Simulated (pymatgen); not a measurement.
# From the angles of a powder pattern to the lattice

A cubic substance gives the powder pattern below with neutrons of 1.622 Å. The first six lines stand at 2θ = 29.66°, 34.39°, 49.42°, 58.70°, 61.59° and 72.48°. What is the lattice, and how long is the edge of its cell?

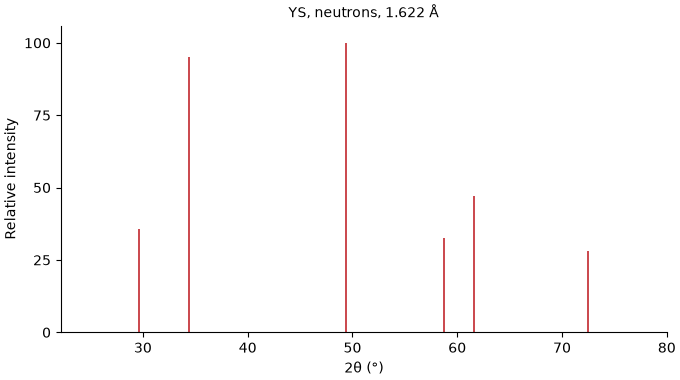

## Solution

For a cubic cell sin² θ = λ²(h² + k² + l²)/(4a²), so the values of sin² θ stand to each other as sums of three squares. Divided by the first they become whole only when multiplied by 3:

| 2θ (°) | sin² θ | ratio to the first | × 3 | hkl | a (Å) |
| --- | --- | --- | --- | --- | --- |
| 29.66 | 0.06551 | 1.000 | 3 | 111 | 5.488 |
| 34.39 | 0.08739 | 1.334 | 4 | 200 | 5.487 |
| 49.42 | 0.17475 | 2.667 | 8 | 220 | 5.487 |
| 58.70 | 0.24024 | 3.667 | 11 | 311 | 5.488 |
| 61.59 | 0.26211 | 4.001 | 12 | 222 | 5.487 |
| 72.48 | 0.34948 | 5.335 | 16 | 400 | 5.487 |

The sums 3, 4, 8, 11, 12, 16 belong to indices that are all even or all odd ((111), (200), (220), (311), (222), (400)), which marks a face-centred lattice. Each line then gives a = λ√(h² + k² + l²)/(2 sin θ); the mean is 5.487 Å. The lines were computed for YS (space group Fm3̄m) with a = 5.487 Å. Lines under 1 % of the strongest are left out.

Measured cost: 1.4 s on 1 thread of Arm Neoverse V2, shared host (pymatgen, neutron powder pattern, YS).
